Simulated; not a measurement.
# What other settings do to the phonons of H3ClO (R3m)

Which inputs matter for the phonons of H3ClO (R3m), and which break the run?

Method: DFT PBEsol, scalar-relativistic, plane waves, norm-conserving pseudopotentials.

### 1. Set-up

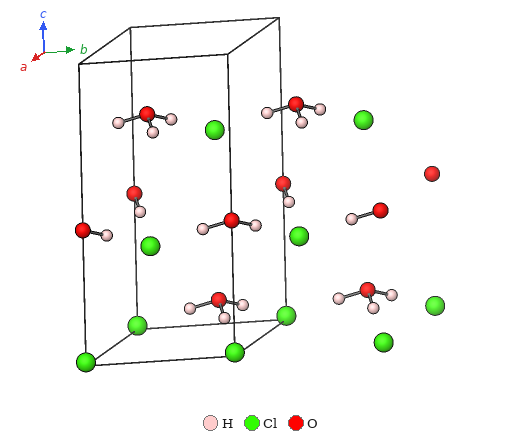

The cell as given, slightly off an axis (hydrogen pink, chlorine green, oxygen red). 1×2×1 cells are drawn. This picture shows the conventional cell, with its axes. Bonds to atoms that aren't drawn are left out. Some periodic images of atoms are drawn too.

### 2. Linear response at the zone centre

The cell comes from relaxations at this level that are not shown. The zone centre is the only wavevector solved here; it holds the modes that light can see, as far as symmetry allows. The response to a homogeneous field gives the Born charges and the dielectric tensor, and its change with displacement the Raman tensors.

File input.yaml:

```yaml
crystal:
  lattice:
    - [2.3689247908, 1.3676993657, 3.2563687829]
    - [-2.3689247908, 1.3676993657, 3.2563687829]
    - [0.0, -2.7353987313, 3.256368783]
  atoms:
    - { symbol: H, position: [0.6505341177, 0.29595059, 0.29595059] }
    - { symbol: H, position: [0.29595059, 0.6505341177, 0.29595059] }
    - { symbol: H, position: [0.29595059, 0.29595059, 0.6505341177] }
    - { symbol: Cl, position: [0.0121073792, 0.0121073792, 0.0121073792] }
    - { symbol: O, position: [0.4494583231, 0.4494583231, 0.4494583231] }
kpoints:
  mp_grid: { grid: [6, 6, 6] }
hamiltonian:
  xc: pbesol
  pseudopotentials: { kind: nc }
scf:
  occupations: { method: fixed }
output:
  eigenvalues: true
phonons:
  method: dfpt
  dielectric: true
  rigid_motions: translations
  raman: true
```

The run is started by

```console
> dft run input.yaml --threads 4 --pin off --max-ram 7168MiB --backend cpu --events-out ev --progress --plain --runs-dir out
```

Numbers of over 12 decimals in the logs are rounded to 6 here.

What it wrote:

```text
Engine: dft, aarch64-unknown-linux-gnu
Pseudopotentials: kind: nc
Pseudopotential: H, nc, valence charge 1, recommended cutoff 979.609905 eV (normal), H.nc.paw (PseudoDojo's, or run here from an input of PseudoDojo's: the run reads no file of this project's for it)
Pseudopotential: Cl, nc, valence charge 7, recommended cutoff 789.130201 eV (normal), Cl.nc.paw (PseudoDojo's, or run here from an input of PseudoDojo's: the run reads no file of this project's for it)
Pseudopotential: O, nc, valence charge 6, recommended cutoff 1142.878222 eV (normal), O.nc.paw (PseudoDojo's, or run here from an input of PseudoDojo's: the run reads no file of this project's for it)
Functional definition: PBEsol
  exchange = pbesol_x
  correlation = pbesol_c
Crystal: 5 atoms, lattice volume = 63.303 Å³
Basis set: ecut = 1142.878222 eV, 5555 PW (Γ), exchange–correlation on 96×96×96 points (8 copies of the dense FFT grid, shifted against one another)
Bands: 13, of which v1, the nominal top of the filled ones, is band 8 counted from 1 (7 counted from 0)
Symmetry: 6 space group operations
k-points: 112 of 216 (irreducible under 1 space group operation, time reversal used)
Non-local potential: H, projectors of the file, l = 0: 2, l = 1: 1
Non-local potential: Cl, projectors of the file, l = 0: 2, l = 1: 2, l = 2: 2
Non-local potential: O, projectors of the file, l = 0: 2, l = 1: 2, l = 2: 1
Initial density: superposition of atomic densities (chi_scale 0.1, normalization cell, long waves kept (reshape's long-wave potential 0.03 eV rms))
Initial wavefunctions: pseudopotential atomic-orbital guess
Functional: x = pbesol(κ = 0.804, μ = 0.123457), c = pbesol(β = 0.046)
SCF iter   1: F=—  HF=-943.869742 eV  |F-HF|=—  |Δ(HF+E_count)|=         —  Δρ=7.17e-2  dr2=2.46e0  ethr=3.10e-3  ⟨swp⟩=5.1  Hψ=8611  notcnv=0  defer=230
preconditioner: auto → none  [insulator: Δε(μ)=5.843 eV  Ē_g=14.922 eV  n_scr=14 (ndim 8)  ℏωp=17.5 eV  f_vac=0.049  ε∞_Penn≈2.4]
SCF iter   2: F=—  HF=-943.231476 eV  |F-HF|=—  |Δ(HF+E_count)|=   6.38e-1  Δρ=3.53e-2  dr2=3.26e-1  ethr=3.10e-3  ⟨swp⟩=3.0  Hψ=4013  notcnv=0  defer=221
SCF iter   3: F=—  HF=-943.175542 eV  |F-HF|=—  |Δ(HF+E_count)|=   5.59e-2  Δρ=1.40e-2  dr2=5.45e-2  ethr=2.04e-3  ⟨swp⟩=3.9  Hψ=3329  notcnv=0  defer=328
SCF iter   4: F=—  HF=-943.175056 eV  |F-HF|=—  |Δ(HF+E_count)|=   4.87e-4  Δρ=5.31e-3  dr2=1.05e-2  ethr=3.41e-4  ⟨swp⟩=3.9  Hψ=2420  notcnv=0  defer=334
SCF iter   5: F=—  HF=-943.174231 eV  |F-HF|=—  |Δ(HF+E_count)|=   8.25e-4  Δρ=7.68e-4  dr2=2.59e-4  ethr=6.59e-5  ⟨swp⟩=3.0  Hψ=3328  notcnv=0  defer=333
SCF iter   6: F=—  HF=-943.174298 eV  |F-HF|=—  |Δ(HF+E_count)|=   6.71e-5  Δρ=1.17e-4  dr2=4.64e-6  ethr=1.62e-6  ⟨swp⟩=3.0  Hψ=2467  notcnv=0  defer=333
SCF iter   7: F=—  HF=-943.174300 eV  |F-HF|=—  |Δ(HF+E_count)|=   1.91e-6  Δρ=2.52e-5  dr2=2.09e-7  ethr=2.90e-8  ⟨swp⟩=3.0  Hψ=2326  notcnv=0  defer=157
SCF iter   8: F=—  HF=-943.174362 eV  |F-HF|=—  |Δ(HF+E_count)|=   6.25e-5  Δρ=5.53e-6  dr2=1.81e-8  ethr=1.31e-9  ⟨swp⟩=3.0  Hψ=2354  notcnv=0  defer=113
SCF iter   9: F=—  HF=-943.174362 eV  |F-HF|=—  |Δ(HF+E_count)|=   2.59e-9  Δρ=5.87e-7  dr2=1.23e-10  ethr=1.13e-10  ⟨swp⟩=3.0  Hψ=2429  notcnv=0  defer=113
SCF iter  10: F=-943.174362 eV  HF=-943.174362 eV  |F-HF|=5.68e-13  |Δ(HF+E_count)|=  6.73e-11  Δρ=5.70e-8  dr2=1.90e-12  ethr=1.00e-12  ⟨swp⟩=17.0  Hψ=12315  notcnv=0
SCF 1 converged in 10 iterations: F = -943.174362 eV  dr2 = 1.90e-12
NSCF: frozen V_eff on 6 k-points
DFPT response loops at Γ: preconditioner auto → none (the input reference at scf.mixing.eps_inf says where Resta's filter doesn't serve); β = 0.50; Broyden in place of MSR1
── the response to a field inside a basis, on 6×6×6 k-points: an SCF that follows is theirs, and a resumed run solves both again ──
Bands: 9, of which v1, the nominal top of the filled ones, is band 8 counted from 1 (7 counted from 0)
k-points: 28 of 216 (time reversal used)
Initial density: handed on by an earlier stage of this run
Initial wavefunctions: pseudopotential atomic-orbital guess (no wavefunctions were taken with the density)
Eigensolver: Dense (28 Hₖ)
SCF iter   1: F=—  HF=-943.172440 eV  |F-HF|=—  |Δ(HF+E_count)|=         —  Δρ=5.91e-5  dr2=2.00e-7  ethr=1.00e-1
preconditioner: auto → none  [insulator: Δε(μ)=5.744 eV  Ē_g=12.306 eV  n_scr=14 (ndim 8)  ℏωp=17.5 eV  f_vac=0.137  ε∞_Penn≈3.0]
SCF iter   2: F=—  HF=-943.172441 eV  |F-HF|=—  |Δ(HF+E_count)|=   8.18e-7  Δρ=2.99e-5  dr2=5.01e-8  ethr=1.25e-9
SCF iter   3: F=—  HF=-943.172441 eV  |F-HF|=—  |Δ(HF+E_count)|=   2.88e-7  Δρ=6.57e-6  dr2=1.98e-8  ethr=3.13e-10
SCF iter   4: F=-943.172441 eV  HF=-943.172441 eV  |F-HF|=2.27e-12  |Δ(HF+E_count)|=   4.28e-9  Δρ=4.20e-7  dr2=7.70e-11  ethr=1.24e-10
SCF 1 converged in 4 iterations: F = -943.172441 eV  dr2 = 7.70e-11
DFPT response loops at Γ: mixed as the last ones told, above
DFPT response loops at Γ: mixed as the last ones told, above
DFPT response loops at Γ: mixed as the last ones told, above
SCF converged after 10 iterations
Free energy (F): -943.174362 eV
Harris-Foulkes:  -943.174362 eV  (|F-HF|=5.68e-13)
Internal energy: -943.174362 eV  (E = F + TS)
E sigma→0 (E₀):  -943.174362 eV
Fermi energy:    -1.437909 eV
--- Per-component energies (eV) ---
  E_band       = -127.092615
  E_kinetic    = 498.434126
  E_local      = -953.398578  (includes V_loc(G=0)·N_el)
  E_nonlocal   = -18.721594
  E_hartree    = 308.047005
  E_xc         = -260.940463
  E_vxc        = -269.500586  (∫ρ·V_xc dr)
  E_ewald      = -516.594859
  E_smearing   = -0.000000  (= −TS)
  E_closure    = -0.000000  (closes the sum)
  Σ components = -943.174362   (vs F -943.174362, Δ=0.00e0)
--- Band table (eV; the first three rows and the last of 112) ---
  k-point 0: bands = [... 4 lower, -4.1242, -1.8531, -1.8531, -1.4379, 4.0874, 8.4281, 8.4281, 9.1259, ... 1 higher]
  k-point 1: bands = [... 4 lower, -4.1709, -2.1010, -1.8615, -1.4740, 4.6735, 8.1540, 8.4031, 9.2342, ... 1 higher]
  k-point 2: bands = [... 4 lower, -4.2826, -2.5497, -1.8797, -1.4990, 5.9267, 7.8734, 8.6844, 9.0030, ... 1 higher]
  k-point 111: bands = [... 4 lower, -4.3935, -2.3691, -2.2151, -2.2151, 6.3810, 8.8738, 8.8738, 9.1282, ... 1 higher]
--- Phonons (Γ-DFPT): 6 representative perturbations + reference, on 112 of 216 k-points (Σ response iterations 21) ---
  k mesh reduced under 1 symmetry operation, with k and −k counted as one. Each operation leaves every solved perturbation unchanged. A smaller set is not considered because the run solves the response to a homogeneous field
  ASR residual: 6.045e-5 → 0.000e0 eV/Å²; symmetrization residual: 8.545e-7 eV/Å²
  ASR residual per site (eV/Å²): 1.31e-5 1.31e-5 1.62e-5 6.05e-5 2.40e-5
  Γ frequencies (cm⁻¹): 0.00 0.00 0.00 196.19 275.40 275.40 611.21 656.98 656.98 1073.83 1596.00 1596.00 2521.24 2521.24 2832.32
  ε∞ (high-frequency dielectric tensor):
        2.473956     0.000000     0.000000
        0.000000     2.473956    -0.000000
        0.000000    -0.000000     2.094585
  ε⁰ (static dielectric tensor: ions relaxed, cell fixed):
        5.248274     0.000000    -0.000000
        0.000000     5.248274    -0.000000
       -0.000000    -0.000000     2.749164
  ε⁰ − ε∞ (ionic part):
        2.774319     0.000000    -0.000000
        0.000000     2.774319    -0.000000
       -0.000000    -0.000000     0.654580
  softest optical mode at Γ: 196.19 cm⁻¹; the repairs (sum rule, projections) moved no ω² at Γ by more than (2.83 cm⁻¹)²
  Born effective charges Z* (e; rows j = field, columns β = displacement):
    site 0:
         1.42559    0.73782   -0.40639
         0.73782    0.57364   -0.23463
        -0.30152   -0.17408    0.39534
    site 1:
         1.42559   -0.73782    0.40639
        -0.73782    0.57364   -0.23463
         0.30152   -0.17408    0.39534
    site 2:
         0.14766    0.00000    0.00000
         0.00000    1.85157    0.46926
         0.00000    0.34817    0.39534
    site 3:
        -1.26360    0.00000    0.00000
         0.00000   -1.26360    0.00000
        -0.00000    0.00000   -0.63859
    site 4:
        -1.73524    0.00000    0.00000
         0.00000   -1.73524    0.00000
        -0.00000    0.00000   -0.54744
  Z* charge neutrality: 5.436e-5 e pre-enforcement
  k-mesh period / interband length: 25.5 Å / 1.09 Å = 23.44 at k = (0.0000, 0.0000, 0.0000), direct gap 5.525 eV — 14 or more, which is no proof of convergence
  Raman tensors (in the event stream and the table raman_tensors.tsv): an entry may err by 2.1e-3 Å², one of the second-order susceptibility by 8.9e-4 pm/V (basis, points and sum rule); their sum over the sites missed zero by 1.230e-4 Å² ahead of its enforcement
  optical modes at Γ without the LO–TO term, one row a degenerate level:
      ω (cm⁻¹)  modes    IR ((D/Å)²/amu)  static Raman (Å⁴/amu)  depolarisation
        196.19      1             0.5055                 5.3349           0.070
        275.40      2             9.1280                10.4884           0.750
        611.21      1             0.0000                 0.0000               —
        656.98      2             2.0315                 2.0445           0.750
       1073.83      1             5.2468                 8.2078           0.466
       1596.00      2             0.1901                14.9597           0.750
       2521.24      2           251.4279               977.2673           0.750
       2832.32      1            14.0004               525.4017           0.151
  optical modes at Γ + LO–TO along q̂ = [1.0000, 0.0000, 0.0000]:
      ω (cm⁻¹)  modes    IR ((D/Å)²/amu)  static Raman (Å⁴/amu)  depolarisation
        196.19      1             0.5055                 5.3349           0.070
        275.40      1             4.5640                 5.2442           0.750
        350.62      1             2.6018                 1.6078           0.750
        611.21      1             0.0000                 0.0000               —
        656.98      1             1.0157                 1.0223           0.750
        666.30      1             0.8034                 1.9633           0.750
       1073.83      1             5.2468                 8.2078           0.466
       1596.00      1             0.0950                 7.4798           0.750
       1596.29      1             0.0473                 7.3351           0.750
       2521.24      1           125.7139               488.6336           0.750
       2832.32      1            14.0004               525.4017           0.151
       2843.53      1           127.9363               372.1710           0.750
  optical modes at Γ + LO–TO along q̂ = [0.0000, 1.0000, 0.0000]:
      ω (cm⁻¹)  modes    IR ((D/Å)²/amu)  static Raman (Å⁴/amu)  depolarisation
        196.19      1             0.5055                 5.3349           0.070
        275.40      1             4.5640                 5.2442           0.750
        350.62      1             2.6018                 1.6078           0.750
        611.21      1             0.0000                 0.0000               —
        656.98      1             1.0157                 1.0223           0.750
        666.30      1             0.8034                 1.9633           0.750
       1073.83      1             5.2468                 8.2078           0.466
       1596.00      1             0.0950                 7.4798           0.750
       1596.29      1             0.0473                 7.3351           0.750
       2521.24      1           125.7139               488.6336           0.750
       2832.32      1            14.0004               525.4017           0.151
       2843.53      1           127.9363               372.1710           0.750
  optical modes at Γ + LO–TO along q̂ = [0.0000, 0.0000, 1.0000]:
      ω (cm⁻¹)  modes    IR ((D/Å)²/amu)  static Raman (Å⁴/amu)  depolarisation
        214.14      1             0.4142                 5.3305           0.038
        275.40      2             9.1280                10.4884           0.750
        611.21      1             0.0000                 0.0000               —
        656.98      2             2.0315                 2.0445           0.750
       1111.46      1             4.9763                 4.8124           0.438
       1596.00      2             0.1901                14.9597           0.750
       2521.24      2           251.4279               977.2673           0.750
       2872.32      1            14.3622               520.5628           0.137
```

Wall time 5.5 min (4 threads of Arm Neoverse N1, shared host); peak memory 1.8 GiB.

Numbers from this step:

```yaml
gap_on_the_k_mesh: 5.525 eV
volume_per_atom: 12.66 Å³
sum_rule_residual_before_enforcement: 6.05e-5 eV/Å²
miss_of_the_charge_sum_rule: 5.44e-5 e
point_group: 3m
highest_optical_mode_at_the_zone_centre_no_lo_to_term: 2832 cm⁻¹
lowest_optical_zone_centre_mode: 196.2 cm⁻¹
mean_high_frequency_dielectric_constant: 2.348
largest_born_charge_third_of_the_trace: -1.339 e
mean_static_dielectric_constant: 4.415
top_of_the_zone_centre_spectrum_with_the_field: 2872 cm⁻¹
```

Without the LO-TO term. Patterns of degenerate modes are one choice out of their space. The modes at Γ (shares of kinetic energy by element, %):

| mode | frequency (cm⁻¹) | symmetry | H % | Cl % | O % |
| --- | --- | --- | --- | --- | --- |
| 1 | 0.0 | acoustic | 6 | 65 | 29 |
| 2 | 0.0 | acoustic | 6 | 65 | 29 |
| 3 | 0.0 | acoustic | 6 | 65 | 29 |
| 4 | 196.2 | A1 | 7 | 35 | 59 |
| 5 | 275.4 | E | 10 | 35 | 56 |
| 6 | 275.4 | E | 10 | 35 | 56 |
| 7 | 611.2 | A2 | 100 | 0 | 0 |
| 8 | 657.0 | E | 98 | 0 | 2 |
| 9 | 657.0 | E | 98 | 0 | 2 |
| 10 | 1073.8 | A1 | 89 | 0 | 11 |
| 11 | 1596.0 | E | 97 | 0 | 3 |
| 12 | 1596.0 | E | 97 | 0 | 3 |
| 13 | 2521.2 | E | 90 | 0 | 10 |
| 14 | 2521.2 | E | 90 | 0 | 10 |
| 15 | 2832.3 | A1 | 99 | 0 | 1 |

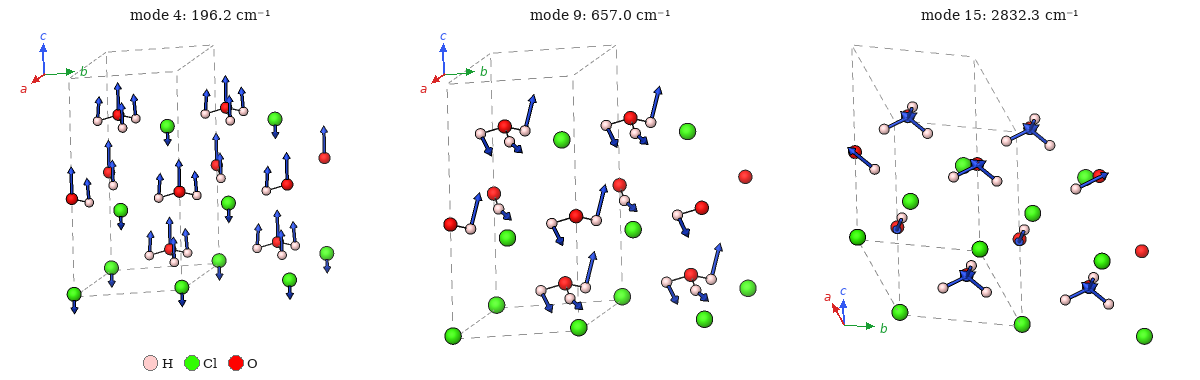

Displacement patterns of modes 4, 9 and 15 at Γ; arrows are exaggerated. Bonds to atoms that aren't drawn are left out. 1×2×1 conventional cells are drawn. Some periodic images of atoms are drawn too.

Before it was imposed, the acoustic sum rule was missed by 6.0e-5 eV/Å² and the charge sum rule by 5.4e-5 e. Small misses are needed for a sound result but don't prove that mesh and cutoff are converged. The lowest optical mode is real, 196 cm⁻¹.

### 3. Test: Raman on, field off

The change under test: Raman on, field off. Against the base run the input also has a cap on SCF iterations.

input.yaml, as its differences from that of step 2:

```diff
@@ -18,2 +18,3 @@
   occupations: { method: fixed }
+  max_iter: 100
 output:
@@ -22,4 +23,3 @@
   method: dfpt
-  dielectric: true
-  rigid_motions: translations
+  dielectric: false
   raman: true
```

What it wrote:

```text
Error: invalid value for `phonons.raman`: set without dielectric: true under method: dfpt — Raman tensors are formed of the response to a field; remove raman, or set dielectric: true
```

Run time: 0.03 s. Hardware: 4 threads; peak memory 0.031 GiB.

The input was rejected at the start.

The program's message: “Error: invalid value for `phonons.raman`: set without dielectric: true under method: dfpt — Raman tensors are formed of the response to a field; remove raman, or set dielectric: true”

The fault put into the input: Raman tensors without the field response.

[end of part 1 of 2]

[Logs are printed without paths, hosts, clocks, repeated set-up lines and the standing remarks that a program may print on its own settings, such as how far it seeks lower states.]

[Hosts, paths, dates, database ids (printed as entryN), source tags and the programs' standing remarks are cut or masked in the printed files.]
